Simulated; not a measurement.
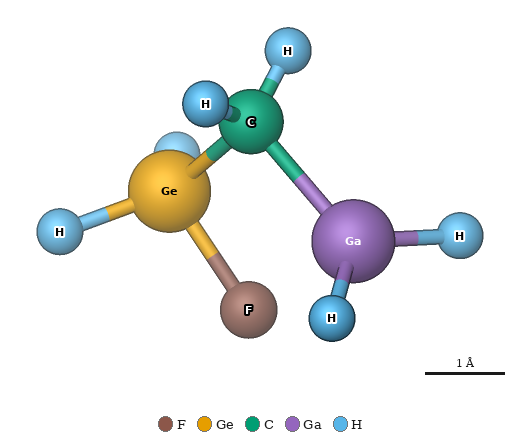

*The structure as given in the input (ball-and-stick view, seen at a tilt). Sticks mark near contacts.*

# CH6FGaGe (charge +4): single-point calculation

System: CH6FGaGe, charge +4.
Method: UKS HSE06-d3bjatm/aug-cc-pVDZ.

Some settings of this run were made unusual or wrong on purpose. The geometry comes from this level: PBE0-D4/def2-TZVP.

### Input file
```yaml
crystal:
  periodic: [false, false, false]
  atoms:
    - {symbol: F, position_ang: [-1.336867, 0.320633, 0.974456]}
    - {symbol: Ge, position_ang: [-0.600736, 1.162310, -0.464159]}
    - {symbol: C, position_ang: [0.808815, -0.108427, -0.674705]}
    - {symbol: Ga, position_ang: [0.251457, -1.266548, 0.890964]}
    - {symbol: H, position_ang: [-1.752832, 1.181523, -1.476581]}
    - {symbol: H, position_ang: [-0.276526, 2.557591, 0.084220]}
    - {symbol: H, position_ang: [1.792642, 0.341243, -0.543893]}
    - {symbol: H, position_ang: [0.755576, -0.628842, -1.630508]}
    - {symbol: H, position_ang: [-0.616497, -2.533663, 0.580148]}
    - {symbol: H, position_ang: [0.974958, -1.025829, 2.260057]}
basis:
  gaussian: {orbitals: aug-cc-pVDZ}
total_charge: 4
magnetization: {spin_polarized: true, initial_magnetization: 0}
hamiltonian: {xc: {name: HSE06}, dispersion: d3bjatm}
```

Machine: 4 threads of Arm Neoverse V1, 23 GiB of memory available, shared host.

Launched with:
```bash
dft run in.yaml --threads 4 --pin off --events-out ev --progress --plain --max-ram 10444MiB
```

### The program's output
```
Functional definition: HSE06
  name "HSE06"
  cite "Heyd, Scuseria & Ernzerhof, J. Chem. Phys. 118, 8207 (2003) doi:10.1063/1.1564060"
  cite "Krukau, Vydrov, Izmaylov & Scuseria, J. Chem. Phys. 125, 224106 (2006) doi:10.1063/1.2404663"
  cite "Heyd & Scuseria, J. Chem. Phys. 120, 7274 (2004) doi:10.1063/1.1668634"
  cite "Ernzerhof & Perdew, J. Chem. Phys. 109, 3313 (1998) doi:10.1063/1.476928"
  cite "Perdew, Burke & Ernzerhof, Phys. Rev. Lett. 77, 3865 (1996) doi:10.1103/PhysRevLett.77.3865"
  parent pbe
  parameter a = 0.25
  parameter omega = 0.11/bohr
  # The whole range is PBE's own exchange, as in plane waves. The composition of these papers is wPBEh.
  exchange = pbe_x - a*pbe_x_sr(omega) + a*exact_x_sr(omega)
  correlation = pbe_c
1766 factors; integrals over basis functions are off by at most 9.9e-4 eV
227 factors; integrals over basis functions are off by at most 5.1e-7 eV
mean field evaluation 1: about -112579.7849 eV, gradient 1.2e2 eV
mean field evaluation 2: about -112215.7258 eV, gradient 2.1e2 eV
mean field evaluation 4: about -112601.6315 eV, gradient 7.5e1 eV
mean field evaluation 8: about -112650.0363 eV, gradient 1.3e1 eV
mean field evaluation 16: about -112652.3229 eV, gradient 2.2e-1 eV
mean field evaluation 32: about -112645.9204 eV, gradient 3.6e1 eV
mean field evaluation 64: about -112653.4310 eV, gradient 1.3e0 eV
mean field evaluation 96: about -112653.9046 eV, gradient 1.7e0 eV
mean field -112654.13543224 eV, -4139.9631174192 hartree, gradient 1.8e-5 eV, S^2 1.595613; 7 other end points of the search recorded, 0 dependent functions left out
reference -112654.13548693 eV, -4139.9631194293 hartree; 40, 40 occupied and 132, 132 virtual orbitals, 1766 factors
Total energy: -112654.28349800 eV, -4139.9685587357 hartree
```

### What the run reported

| quantity | value |
| --- | --- |
| outcome | converged |
| total energy | −112654.2835 eV |
| mean-field energy | −112654.1355 eV |
| dispersion energy | −0.1480 eV |
| ⟨S²⟩ | 1.596 |
| SCF solution under orbital rotations | stable |
| wall time | 37 s (CPU time 2.3 min) |
| peak memory | 1.1 GiB |

The input was spoiled on purpose: charge. The program still converged, but the numbers can't be taken as results for the intended system. ⟨S²⟩ is 1.60 against 0.00 for a pure state: the solution is spin-contaminated.
